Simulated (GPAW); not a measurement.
# MgO (Periclase): what the settings do to the optical spectrum, part 2 of 2

Settings are changed, step by step, from a base run on MgO (Periclase). The cell comes from an older database entry, whose edges can differ from later determinations, mostly by under a per cent.

GPAW 26.7.0; DFT, PBE, plane-wave PAW (GPAW data sets), scalar-relativistic, RPA, optical limit.

So far. Step 6 (Scissors of 3 eV): ε∞ goes from 3.02 to 2.61, at about the same cost with the bands' step included (this step alone took 18 s, against 18 s). Step 7 (ALDA kernel): ε∞ goes from 3.02 to 3.11 and the main peak goes from 11.2 to 11.1 eV, at about the same cost with the bands' step included (this step alone took 19 s, against 18 s).

The database entry behind the starting cell differs from later determinations by our own check (about 0.1 % long), so it need not match the best structure at ambient conditions.

### Step 8. ALDA kernel with scissors of 0.5 eV (continued)

Level of this step: DFT, PBE, plane-wave PAW (GPAW data sets), scalar-relativistic, linear-response TDDFT with the ALDA kernel, optical limit (GPAW).

The Im ε has structure finer than the step of the table below, so its rows give means over 1 eV, whole bins alone (the curve runs from 0 to 14.0 eV). Peaks (eV: height): base run 8.8: 3.49, 11.2: 4.87; ALDA kernel with scissors of 0.5 eV 9.2: 3.86, 11.6: 4.98.

The runs together. Table of Im ε by photon energy; means over each step:

| photon energy (eV) | base run | ALDA kernel with scissors of 0.5 eV |
| --- | --- | --- |
| 1 | 0.00494 | 0.00438 |
| 2 | 0.0110 | 0.00960 |
| 3 | 0.0208 | 0.0172 |
| 4 | 0.0490 | 0.0325 |
| 5 | 0.441 | 0.171 |
| 6 | 0.953 | 0.761 |
| 7 | 1.22 | 1.18 |
| 8 | 1.88 | 1.63 |
| 9 | 3.05 | 2.90 |
| 10 | 2.84 | 3.09 |
| 11 | 3.97 | 3.39 |
| 12 | 2.87 | 3.77 |
| 13 | 2.14 | 2.37 |

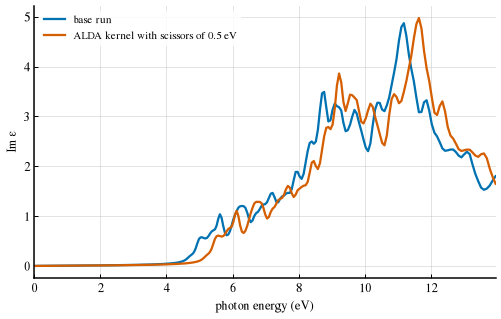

Im ε, plotted against photon energy.

ε∞ stays at 3.02 and the main peak goes from 11.2 to 11.6 eV, at about the same cost with the bands' step included (this step alone took 18 s, against 18 s). Kernel and scissors change together here, so their effects are mixed.

### Step 9. ALDA kernel with scissors of 1 eV

The adiabatic LDA kernel adds short-range exchange and correlation to the response; in crystals it binds no excitons.

df.py

```python
from gpaw.response.df import DielectricFunction

df = DielectricFunction('full.gpw', frequencies={'type': 'nonlinear', 'domega0': 0.03, 'omega2': 8},
                        ecut=70,
                        eta=0.12,
                        nbands=22,
                        eshift=1,
                        txt='df.txt')
for direction in ['x']:
    df.get_dielectric_function(xc='ALDA', direction=direction, filename=f'df_{direction}.csv')
```

On the command line:

```
$ OMP_NUM_THREADS=1 python df.py
```

Numbers of over 12 decimals in the logs are rounded to 6 here.

The log of the run:

```text
Using integrator: PointIntegrator
NonLinearFrequencyDescriptor(from 0.000 to 119.164 eV, 555 points)
Nonperiodic BCs:  [False False False]
Using integrator: PointIntegrator
NonLinearFrequencyDescriptor(from 0.000 to 119.164 eV, 555 points)
Nonperiodic BCs:  [False False False]

Calculating chi0 body with:
    Ground state adapter containing:
    Number of spins: 1
    Number of kpoints: 4913
    Number of irreducible kpoints: 165
    Number of completely occupied states: 8
    Number of partially occupied states: 8

    Linear response parametrization:
    q_c: [0.0, 0.0, 0.0]
[...]
Calculating chi0 optical extensions with:
    Ground state adapter containing:
    Number of spins: 1
    Number of kpoints: 4913
    Number of irreducible kpoints: 165
    Number of completely occupied states: 8
    Number of partially occupied states: 8

    Linear response parametrization:
    Number of frequency points: 555
    Planewave cutoff: 70.0
    Number of bands: 22
    Number of planewaves: 27
    Broadening (eta): 0.12
Integrating chi0 head and wings.

Symmetries of q_c:
    Direct symmetries (Uq -> q): 48
    Indirect symmetries (TUq -> q): 0
In total 48 allowed symmetries.

165 groups of equivalent kpoints. 96.641563% reduction.

Integral kind: spectral function wings
```

Run time: 18 s. Hardware: 1 thread of Arm Neoverse N1, shared host; peak memory 0.31 GiB.

Numbers from this step:

| Item | Value |
| --- | --- |
| electronic dielectric constant ε∞, mean over x, y and z (by symmetry where fewer were run) | 2.932 |
| main peak of Im epsilon, first axis | 12.12 eV |

The Im ε has structure finer than the step of the table below, so its rows give means over 1 eV, whole bins alone (the curve runs from 0 to 14.0 eV). Peaks (eV: height): base run 8.8: 3.49, 11.2: 4.87; ALDA kernel with scissors of 1 eV 9.8: 3.83, 12.1: 4.96.

The runs together. Table of Im ε by photon energy; means over each step:

| photon energy (eV) | base run | ALDA kernel with scissors of 1 eV |
| --- | --- | --- |
| 1 | 0.00494 | 0.00371 |
| 2 | 0.0110 | 0.00800 |
| 3 | 0.0208 | 0.0139 |
| 4 | 0.0490 | 0.0238 |
| 5 | 0.441 | 0.0536 |
| 6 | 0.953 | 0.470 |
| 7 | 1.22 | 1.02 |
| 8 | 1.88 | 1.33 |
| 9 | 3.05 | 2.10 |
| 10 | 2.84 | 3.28 |
| 11 | 3.97 | 2.98 |
| 12 | 2.87 | 4.09 |
| 13 | 2.14 | 2.81 |

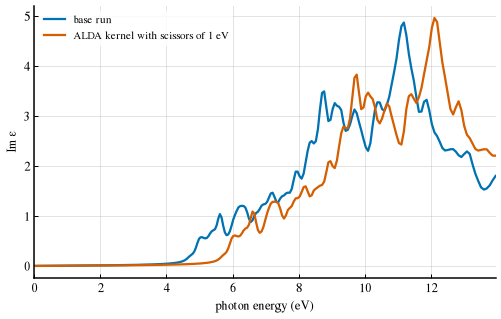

Im ε, plotted against photon energy.

ε∞ goes from 3.02 to 2.93 and the main peak goes from 11.2 to 12.1 eV, at about the same cost with the bands' step included (this step alone took 18 s, against 18 s). Kernel and scissors change together here, so their effects are mixed.

### Step 10. Runs side by side

Times include the step that made the bands; memory is that of the last step alone.

Times are for 1 thread of Arm Neoverse N1, shared host. The runs compared:

| no. | run | electronic dielectric constant ε∞, mean over x, y and z (by symmetry where fewer were run) | time | memory (GiB) |
| --- | --- | --- | --- | --- |
| 1 | dielectric function, RPA | 3.025 | 1.7 min | 0.22 |
| 2 | scissors of 2 eV | 2.725 | 1.7 min | 0.22 |
| 3 | scissors of 3 eV | 2.610 | 1.7 min | 0.22 |
| 4 | ALDA kernel | 3.107 | 1.7 min | 0.31 |
| 5 | ALDA kernel with scissors of 0.5 eV | 3.015 | 1.7 min | 0.31 |
| 6 | ALDA kernel with scissors of 1 eV | 2.932 | 1.7 min | 0.31 |

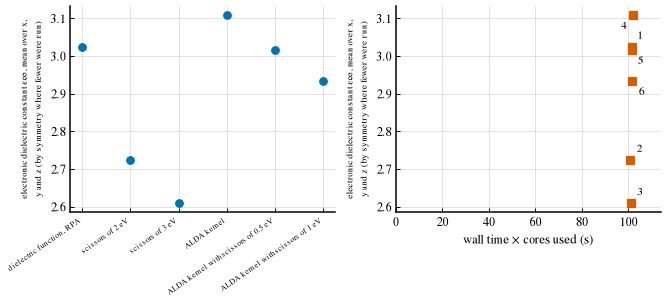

The series as plots; the last panel sets the first result against cost, with the runs numbered as in the table.

### Step 11. Outcome

```yaml
electronic_dielectric_constant_eps_infinity_mean_over_x_y_and_z_by_symmetry_where_fewer_were_run_rpa: 3.02
main_peak_of_im_epsilon_first_axis: 11.2 eV
```

In words: ε∞ moves most in “scissors of 3 eV” (-14 %), “scissors of 2 eV” (-10 %) and “ALDA kernel with scissors of 1 eV” (-3 %). It changes by under 1 % in “ALDA kernel with scissors of 0.5 eV”. On the mesh the gap is 4.72 eV and the least direct gap 4.72 eV. Across the runs of step 10 the electronic dielectric constant ε∞, mean over x, y and z (by symmetry where fewer were run) runs from 2.61 (scissors of 3 eV) to 3.11 (ALDA kernel). In the base spectrum excitons and phonon-assisted transitions are missing; PBE gaps are as a rule too small, which pulls the onset down and ε∞ up. The sum runs over mesh points, so small or evenly spaced maxima can still be ripples of the mesh. In this version of GPAW the matrix elements of the optical limit are incomplete, which can lower ε − 1 by up to a tenth where first-row anions or d states rule, and shift it by more in d metals.

[Machine, clock and banner lines and Python warnings are left out of the logs.]

[Logs are printed without paths, hosts, clocks, repeated set-up lines and the standing remarks that a program may print on its own settings, such as how far it seeks lower states.]

[Hosts, paths, dates, database ids (printed as entryN), source tags and the programs' standing remarks are cut or masked in the printed files.]
